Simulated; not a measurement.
**SiH₄+ (doublet): one geometry, many settings at distance Si1–H3 = 1.538 Å**

What do other methods and options give for SiH₄+ (doublet) at this geometry, and how long do they take?

The runs use an electronic-structure code, Gaussian basis; the settings change from run to run.

19 further runs of the same task are left out: 14 that didn't finish, 5 set aside as unsound or not needed.

## 1. The geometry

The geometry derives from a PBE0/def2-TZVP stationary point (not a proven minimum). One bond is set to the value named and the two fragments are kept rigid.

5 atoms, charge 1, spin multiplicity 2.

Atoms are counted from 1 here; the program's logs count them from 0.

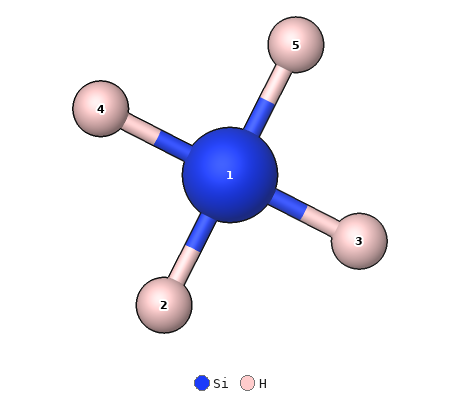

The structure; silicon blue, hydrogen pink; atoms are numbered from 1 in the order of the file.

## 2. CASCI(1,2)/6-31G

The input, in.yaml:

```yaml
crystal:
  periodic: [false, false, false]
  atoms:
    - {symbol: Si, position_ang: [0.000000, 0.000000, 0.000000]}
    - {symbol: H, position_ang: [-0.011166, 1.090859, 1.083779]}
    - {symbol: H, position_ang: [-0.016843, -1.083830, 1.090736]}
    - {symbol: H, position_ang: [0.016843, 1.083830, -1.090736]}
    - {symbol: H, position_ang: [0.011166, -1.090859, -1.083779]}
basis:
  gaussian: {orbitals: 6-31G}
total_charge: 1
magnetization: {spin_polarized: false, initial_magnetization: 1}
correlation: {active_space: {window: {electrons: 1, orbitals: 2}, fixed_orbitals: true}}
output: {forces: true}
```

Started as:

```
> dft run in.yaml --threads 1 --pin off --events-out ev --progress --plain --max-ram 2393MiB
```

Standard output:

```text
Functional definition: HF
  name "HF"
  cite "Fock, Z. Phys. 61, 126 (1930) doi:10.1007/BF01340294"
  parent pbe
  exchange = exact_x
  correlation = 0
268 factors; integrals over basis functions are off by at most 2.0e-4 eV
mean field evaluation 1: about -7910.5260 eV, gradient 6.3e0 eV
mean field evaluation 2: about -7910.5262 eV, gradient 6.3e0 eV
mean field evaluation 4: about -7910.7268 eV, gradient 1.5e-1 eV
mean field evaluation 8: about -7910.7268 eV, gradient 3.3e-6 eV
mean field -7910.72682611 eV, -290.7138487762 hartree, gradient 3.3e-6 eV, S^2 0.750000; 0 other end points of the search recorded, 0 dependent functions left out
reference -7910.72682611 eV, -290.7138487762 hartree; 9, 8 occupied and 12, 13 virtual orbitals, 268 factors
state -7910.72682611 eV, -290.7138487762 hartree
the calculation of the forces begins
Total energy: -7910.72682611 eV, -290.7138487762 hartree
Atom 0 at     0.000000     0.000000     0.000000 Å, force     0.000000    -0.000000    -0.000000 eV/Å
Atom 1 at    -0.011166     1.090859     1.083779 Å, force    -0.000785     0.076698     0.076201 eV/Å
Atom 2 at    -0.016843    -1.083830     1.090736 Å, force    -0.001184    -0.076201     0.076687 eV/Å
Atom 3 at     0.016843     1.083830    -1.090736 Å, force     0.001184     0.076201    -0.076687 eV/Å
Atom 4 at     0.011166    -1.090859    -1.083779 Å, force     0.000785    -0.076698    -0.076201 eV/Å
Dipole moment:    -0.000000     0.000000     0.000000 e Å
```

Wall time 0.15 s (1 thread of Intel Xeon 6975P-C, shared host).

From the report: 1 determinant; active occupations 1.00, 0.00. With so small a space the active step adds no correlation: the energy is the mean field's.

## 3. CASSCF(3,8)/6-31G*

Edit in.yaml of step 2 so:

```diff
@@ -9,6 +9,5 @@
 basis:
-  gaussian: {orbitals: 6-31G}
+  gaussian: {orbitals: "6-31G*"}
 total_charge: 1
 magnetization: {spin_polarized: false, initial_magnetization: 1}
-correlation: {active_space: {window: {electrons: 1, orbitals: 2}, fixed_orbitals: true}}
-output: {forces: true}
+correlation: {active_space: {window: {electrons: 3, orbitals: 8}}}
```

Same command.

Standard output:

```text
Functional definition: HF
  name "HF"
  cite "Fock, Z. Phys. 61, 126 (1930) doi:10.1007/BF01340294"
  parent pbe
  exchange = exact_x
  correlation = 0
293 factors; integrals over basis functions are off by at most 8.8e-4 eV
mean field evaluation 1: about -7911.7371 eV, gradient 6.6e0 eV
mean field evaluation 2: about -7911.7608 eV, gradient 6.6e0 eV
mean field evaluation 4: about -7911.9870 eV, gradient 1.8e-1 eV
mean field evaluation 8: about -7911.9872 eV, gradient 2.2e-4 eV
mean field -7911.98719216 eV, -290.7601663745 hartree, gradient 2.3e-6 eV, S^2 0.750000; 0 other end points of the search recorded, 0 dependent functions left out
reference -7911.98719216 eV, -290.7601663745 hartree; 9, 8 occupied and 18, 19 virtual orbitals, 293 factors
state -7912.75089462 eV, -290.7882319222 hartree
Total energy: -7912.75089462 eV, -290.7882319222 hartree
```

Run time: 1.4 s. Hardware: 1 thread of Intel Xeon 6975P-C, shared host.

From the report: 224 determinants; active occupations 1.96, 1.00, 0.02, 0.01, 0.00, 0.00, 0.00, 0.00.

## 4. CASSCF(3,4)/6-31G

Edit in.yaml of step 3 so:

```diff
@@ -9,5 +9,7 @@
 basis:
-  gaussian: {orbitals: "6-31G*"}
+  gaussian: {orbitals: 6-31G, fitting: {mean_field: def2-universal-jkfit}}
 total_charge: 1
 magnetization: {spin_polarized: false, initial_magnetization: 1}
-correlation: {active_space: {window: {electrons: 3, orbitals: 8}}}
+correlation: {active_space: {window: {electrons: 3, orbitals: 4}}}
+scf: {lower_state_search: off}
+output: {forces: true}
```

The command is unchanged.

Standard output (excerpt; [...] marks lines left out):

```text
Functional definition: HF
  name "HF"
  cite "Fock, Z. Phys. 61, 126 (1930) doi:10.1007/BF01340294"
  parent pbe
[...]
200 factors; integrals over basis functions are off by at most 8.4e-2 eV
[...]
mean field -7910.72696712 eV, -290.7138539584 hartree, gradient 2.6e-6 eV, S^2 0.750000; 0 other end points of the search recorded, 0 dependent functions left out
reference -7910.72696712 eV, -290.7138539584 hartree; 9, 8 occupied and 12, 13 virtual orbitals, 200 factors
state -7911.42606842 eV, -290.7395454571 hartree
[...]
Total energy: -7911.42606842 eV, -290.7395454571 hartree
Atom 0 at     0.000000     0.000000     0.000000 Å, force     0.000000     0.000000    -0.000000 eV/Å
Atom 1 at    -0.011166     1.090859     1.083779 Å, force     0.001023    -0.099974    -0.099325 eV/Å
Atom 2 at    -0.016843    -1.083830     1.090736 Å, force    -0.007962    -0.512366     0.515631 eV/Å
Atom 3 at     0.016843     1.083830    -1.090736 Å, force     0.007962     0.512366    -0.515631 eV/Å
Atom 4 at     0.011166    -1.090859    -1.083779 Å, force    -0.001023     0.099974     0.099325 eV/Å
Dipole moment:     0.000000     0.000000    -0.000000 e Å
Checks for a lower state left out: stability, starts, cluster_reference, orbital_swaps, neighbouring_geometries, increment
```

It took 0.12 s on 1 thread of Intel Xeon 6975P-C, shared host.

From the report: 24 determinants; active occupations 1.96, 1.00, 0.02, 0.01.

## 5. CCSDT on ROHF/STO-3G

Edit in.yaml of step 4 so:

```diff
@@ -9,7 +9,6 @@
 basis:
-  gaussian: {orbitals: 6-31G, fitting: {mean_field: def2-universal-jkfit}}
+  gaussian: {orbitals: STO-3G}
 total_charge: 1
 magnetization: {spin_polarized: false, initial_magnetization: 1}
-correlation: {active_space: {window: {electrons: 3, orbitals: 4}}}
-scf: {lower_state_search: off}
-output: {forces: true}
+correlation: {method: ccsdt, electrons: outside_noble_gas}
+scf: {omitted_lower_state_checks: [cluster_reference]}
```

Same command.

Standard output (excerpt; [...] marks lines left out):

```text
Functional definition: HF
  name "HF"
  cite "Fock, Z. Phys. 61, 126 (1930) doi:10.1007/BF01340294"
  parent pbe
[...]
204 factors; integrals over basis functions are off by at most 2.6e-8 eV
[...]
mean field -7822.59207730 eV, -287.4749564973 hartree, gradient 1.8e-6 eV, S^2 0.750000; 0 other end points of the search recorded, 0 dependent functions left out
5 core orbitals not correlated: weight in the atoms' cores, before any rotation towards them, 0.999 or more for the frozen orbitals, at most 0.000 for the correlated occupied ones
reference -7822.59207730 eV, -287.4749564973 hartree; 4, 3 occupied and 4, 5 virtual orbitals, 204 factors
second order -1.31683518 eV of doubles, -0.20872933 eV of singles
cycle   1  -2.06561286 eV  change   -5.3e-1 eV  update   6.8e-2
[...]
cycle  11  -2.40013515 eV  change   -1.5e-7 eV  update   8.0e-8
Total energy: -7824.99221245 eV, -287.5631598371 hartree
Checks for a lower state left out: cluster_reference
```

Wall time 0.51 s (1 thread of Intel Xeon 6975P-C, shared host).

From the report: correlation -2.4001 eV; T1 0.031; largest double amplitude 0.10.

## 6. CCSDT on ROHF/6-31G

Edit in.yaml of step 5 so:

```diff
@@ -9,6 +9,7 @@
 basis:
-  gaussian: {orbitals: STO-3G}
+  gaussian: {orbitals: 6-31G}
 total_charge: 1
 magnetization: {spin_polarized: false, initial_magnetization: 1}
-correlation: {method: ccsdt, electrons: outside_noble_gas}
-scf: {omitted_lower_state_checks: [cluster_reference]}
+correlation: {method: ccsdt, electrons: valence, diis_vectors: 12}
+scf: {lower_state_search: off}
+output: {forces: true}
```

The command is unchanged.

Standard output (excerpt; [...] marks lines left out):

```text
Functional definition: HF
  name "HF"
  cite "Fock, Z. Phys. 61, 126 (1930) doi:10.1007/BF01340294"
  parent pbe
[...]
459 factors; integrals over basis functions are off by at most 2.9e-8 eV
[...]
mean field -7910.72691928 eV, -290.7138522001 hartree, gradient 3.7e-6 eV, S^2 0.750000; 0 other end points of the search recorded, 0 dependent functions left out
5 core orbitals not correlated: weight in the atoms' cores, before any rotation towards them, 1.000 or more for the frozen orbitals, at most 0.000 for the correlated occupied ones
reference -7910.72691928 eV, -290.7138522001 hartree; 4, 3 occupied and 12, 13 virtual orbitals, 459 factors
second order -1.55200323 eV of doubles, -0.16933975 eV of singles
cycle   1  -2.20284976 eV  change   -4.7e-1 eV  update   6.3e-2
[...]
cycle  11  -2.49168802 eV  change    9.2e-8 eV  update   2.2e-7
[...]
Total energy: -7913.21860729 eV, -290.8054200459 hartree
Atom 0 at     0.000000     0.000000     0.000000 Å, force    -0.000000     0.000000     0.000000 eV/Å
Atom 1 at    -0.011166     1.090859     1.083779 Å, force    -0.004416     0.431446     0.428645 eV/Å
Atom 2 at    -0.016843    -1.083830     1.090736 Å, force    -0.006662    -0.428663     0.431394 eV/Å
Atom 3 at     0.016843     1.083830    -1.090736 Å, force     0.006662     0.428663    -0.431394 eV/Å
Atom 4 at     0.011166    -1.090859    -1.083779 Å, force     0.004416    -0.431446    -0.428645 eV/Å
Dipole moment:     0.000000     0.000000    -0.000000 e Å
Checks for a lower state left out: starts, cluster_reference, orbital_swaps, neighbouring_geometries, increment
```

It took 1.3 s on 1 thread of Intel Xeon 6975P-C, shared host.

From the report: correlation -2.4917 eV; T1 0.029; largest double amplitude 0.08.

## 7. HF/6-31G

Edit in.yaml of step 6 so:

```diff
@@ -9,7 +9,6 @@
 basis:
-  gaussian: {orbitals: 6-31G}
+  gaussian: {orbitals: 6-31G, fitting: {mean_field: def2-universal-jkfit}}
 total_charge: 1
 magnetization: {spin_polarized: false, initial_magnetization: 1}
-correlation: {method: ccsdt, electrons: valence, diis_vectors: 12}
-scf: {lower_state_search: off}
-output: {forces: true}
+hamiltonian: {xc: hf}
+output: {orbitals: {seedname: orbitals}}
```

Launched as before.

Standard output:

```text
Functional definition: HF
  name "HF"
  cite "Fock, Z. Phys. 61, 126 (1930) doi:10.1007/BF01340294"
  parent pbe
  exchange = exact_x
  correlation = 0
200 factors; integrals over basis functions are off by at most 8.4e-2 eV
mean field evaluation 1: about -7910.5269 eV, gradient 6.3e0 eV
mean field evaluation 2: about -7910.7178 eV, gradient 1.3e0 eV
mean field evaluation 4: about -7910.7270 eV, gradient 8.1e-5 eV
mean field -7910.72696712 eV, -290.7138539584 hartree, gradient 8.1e-5 eV, S^2 0.750000; 0 other end points of the search recorded, 0 dependent functions left out
reference -7910.72696712 eV, -290.7138539584 hartree; 9, 8 occupied and 12, 13 virtual orbitals, 200 factors
Total energy: -7910.72696712 eV, -290.7138539584 hartree
```

It took 0.09 s on 1 thread of Intel Xeon 6975P-C, shared host.

## 8. BCCD(T) on ROHF/6-31G

Edit in.yaml of step 7 so:

```diff
@@ -9,6 +9,6 @@
 basis:
-  gaussian: {orbitals: 6-31G, fitting: {mean_field: def2-universal-jkfit}}
+  gaussian: {orbitals: 6-31G}
 total_charge: 1
 magnetization: {spin_polarized: false, initial_magnetization: 1}
-hamiltonian: {xc: hf}
-output: {orbitals: {seedname: orbitals}}
+correlation: {method: bccd_t, electrons: all}
+scf: {lower_state_search: full}
```

The command is unchanged.

Standard output (excerpt; [...] marks lines left out):

```text
Functional definition: HF
  name "HF"
  cite "Fock, Z. Phys. 61, 126 (1930) doi:10.1007/BF01340294"
  parent pbe
[...]
268 factors; integrals over basis functions are off by at most 2.0e-4 eV
[...]
mean field -7910.72682611 eV, -290.7138487762 hartree, gradient 3.3e-6 eV, S^2 0.750000; 5 other end points of the search recorded, 0 dependent functions left out
determinant -7910.72682611 eV, -290.7138487762 hartree, with singles and doubles -7913.26638832 eV, -290.8071759662 hartree
determinant -7908.45520399 eV, -290.6303682031 hartree, with singles and doubles -7911.61098082 eV, -290.7463408625 hartree
reference -7910.72682611 eV, -290.7138487762 hartree; 9, 8 occupied and 12, 13 virtual orbitals, 268 factors
second order -1.65120814 eV of doubles, -0.16934707 eV of singles
cycle   1  -2.54462854 eV  change   -5.1e-3 eV  update   4.6e-3
[...]
cycle   6  -2.53892986 eV  change    1.2e-5 eV  update   1.2e-5
perturbative correction -0.03359852 eV, -0.0012347227 hartree
Total energy: -7913.29935448 eV, -290.8083874502 hartree
```

It took 0.51 s on 1 thread of Intel Xeon 6975P-C, shared host.

From the report: correlation -2.5725 eV; largest double amplitude 0.07.

## 9. MRCISD+Q(relaxed)(3,4)/6-31G*

Edit in.yaml of step 8 so:

```diff
@@ -9,6 +9,6 @@
 basis:
-  gaussian: {orbitals: 6-31G}
+  gaussian: {orbitals: "6-31G*"}
 total_charge: 1
 magnetization: {spin_polarized: false, initial_magnetization: 1}
-correlation: {method: bccd_t, electrons: all}
-scf: {lower_state_search: full}
+correlation: {method: fic_mrcisd_q_relaxed, electrons: outside_noble_gas, active_space: {window: {electrons: 3, orbitals: 4}, states: [{multiplicity: 2, weights: [0.5, 0.5, 1]}, {multiplicity: 4, weights: [1]}], root: 2}}
+scf: {lower_state_search: off}
```

Same command.

Standard output (excerpt; [...] marks lines left out):

```text
Functional definition: HF
  name "HF"
  cite "Fock, Z. Phys. 61, 126 (1930) doi:10.1007/BF01340294"
  parent pbe
[...]
519 factors; integrals over basis functions are off by at most 2.7e-8 eV
[...]
mean field -7911.98718476 eV, -290.7601661026 hartree, gradient 1.3e-6 eV, S^2 0.750000; 0 other end points of the search recorded, 0 dependent functions left out
reference -7911.98718476 eV, -290.7601661026 hartree; 9, 8 occupied and 18, 19 virtual orbitals, 519 factors
state -7911.84846322 eV, -290.7550681799 hartree
state -7909.82206247 eV, -290.6805993258 hartree
state -7907.80824494 eV, -290.6065928965 hartree
contracted CI cycle   1: correlation 0.00000000 eV, 0.0000000000 hartree, residual 1.16e1 eV
contracted CI cycle   2: correlation -2.87245193 eV, -0.1055606614 hartree, residual 2.66e0 eV
[...]
contracted CI cycle   3: correlation -2.44198306 eV, -0.0897412221 hartree, residual 7.84e-1 eV
contracted CI cycle   4: correlation -2.45668326 eV, -0.0902814445 hartree, residual 2.73e-1 eV
contracted CI cycle   5: correlation -2.45840705 eV, -0.0903447927 hartree, residual 9.94e-2 eV
contracted CI cycle   6: correlation -2.45868427 eV, -0.0903549804 hartree, residual 4.27e-2 eV
contracted CI cycle   7: correlation -2.45872427 eV, -0.0903564502 hartree, residual 1.43e-2 eV
contracted CI cycle   8: correlation -2.45872849 eV, -0.0903566056 hartree, residual 3.71e-3 eV
contracted CI cycle   9: correlation -2.45872882 eV, -0.0903566177 hartree, residual 1.40e-3 eV
contracted CI cycle  10: correlation -2.45872887 eV, -0.0903566194 hartree, residual 4.32e-4 eV
state -7908.06091733 eV, -290.6158784358 hartree; corrected -7910.68574322 eV, -290.7123390079 hartree
Total energy: -7910.70062339 eV, -290.7128858442 hartree
Checks for a lower state left out: stability, starts, cluster_reference, orbital_swaps, neighbouring_geometries, increment
```

Run time: 0.87 s. Hardware: 1 thread of Intel Xeon 6975P-C, shared host.

From the report: 6 determinants; active occupations (of the averaged states) 1.29, 1.18, 0.50, 0.03.

## 10. CCSDT(Q)/B on ROHF/def2-mTZVP

The input, in.yaml:

```yaml
crystal:
  periodic: [false, false, false]
  atoms:
    - {symbol: Si, position_ang: [0.000000, 0.000000, 0.000000]}
    - {symbol: H, position_ang: [-0.011166, 1.090859, 1.083779]}
    - {symbol: H, position_ang: [-0.016843, -1.083830, 1.090736]}
    - {symbol: H, position_ang: [0.016843, 1.083830, -1.090736]}
    - {symbol: H, position_ang: [0.011166, -1.090859, -1.083779]}
basis:
  gaussian: {orbitals: def2-mTZVP}
total_charge: 1
magnetization: {spin_polarized: false, initial_magnetization: 1}
correlation: {method: ccsdt_q_b, electrons: valence}
```

Launched as before.

Standard output (excerpt; [...] marks lines left out):

```text
Functional definition: HF
  name "HF"
  cite "Fock, Z. Phys. 61, 126 (1930) doi:10.1007/BF01340294"
  parent pbe
[...]
593 factors; integrals over basis functions are off by at most 1.6e-7 eV
[...]
mean field -7912.44978556 eV, -290.7771663684 hartree, gradient 9.3e-6 eV, S^2 0.750000; 1 other end points of the search recorded, 0 dependent functions left out
[...]
determinant -7912.44978556 eV, -290.7771663684 hartree, with singles and doubles -7915.51342369 eV, -290.8897529929 hartree
determinant -7909.21706970 eV, -290.6583662516 hartree, with singles and doubles -7913.41333001 eV, -290.8125759737 hartree
5 core orbitals not correlated: weight in the atoms' cores, before any rotation towards them, 1.000 or more for the frozen orbitals, at most 0.000 for the correlated occupied ones
reference -7912.44978556 eV, -290.7771663684 hartree; 4, 3 occupied and 25, 26 virtual orbitals, 593 factors
second order -2.14526748 eV of doubles, -0.15080073 eV of singles
cycle   1  -2.80552941 eV  change   -5.0e-1 eV  update   6.4e-2
[...]
cycle  11  -3.13210614 eV  change   -8.4e-7 eV  update   8.1e-7
perturbative correction -0.00069291 eV, -0.0000254638 hartree
Total energy: -7915.58258461 eV, -290.8922946099 hartree
```

Run time: 3.2 s. Hardware: 1 thread of Intel Xeon 6975P-C, shared host.

From the report: correlation -3.1328 eV; T1 0.027; largest double amplitude 0.06.

## 11. All runs side by side

Where basis and cores are those of an earlier FCI/6-31G run (-7913.2190 eV), and the state is the same kind, the miss against it is given.

| level | correlated | functions | energy (eV) | from FCI (meV) | time |
| --- | --- | --- | --- | --- | --- |
| CASCI(1,2)/6-31G |  | 21 | -7910.7268 | 2492.2 | 0.15 s |
| CASSCF(3,8)/6-31G* |  | 27 | -7912.7509 |  | 1.4 s |
| CASSCF(3,4)/6-31G |  | 21 | -7911.4261 | 1793.0 | 0.12 s |
| CCSDT on ROHF/STO-3G | outside noble gas | 13 | -7824.9922 |  | 0.51 s |
| CCSDT on ROHF/6-31G | valence | 21 | -7913.2186 | 0.4 | 1.3 s |
| HF/6-31G |  | 21 | -7910.7270 | 2492.1 | 0.09 s |
| BCCD(T) on ROHF/6-31G | all | 21 | -7913.2994 |  | 0.51 s |
| MRCISD+Q(relaxed)(3,4)/6-31G* (excited root 2 of an average) | outside noble gas | 27 | -7910.7006 |  | 0.87 s |
| CCSDT(Q)/B on ROHF/def2-mTZVP | valence | 34 | -7915.5826 |  | 3.2 s |

## 12. Results

| quantity | value |
| --- | --- |
| runs | 9 |
| quickest | HF/6-31G, 0.09 s |
| slowest | CCSDT(Q)/B on ROHF/def2-mTZVP, 3.2 s |

What this shows: Total energies in different bases, with other cores or another treatment of relativity can't be set against each other. CCSDT(Q)/B on ROHF/def2-mTZVP took 35 times as long as HF/6-31G; the jobs differ in more than the method. Hartree-Fock, CASSCF and CASCI lack dynamic correlation by design.
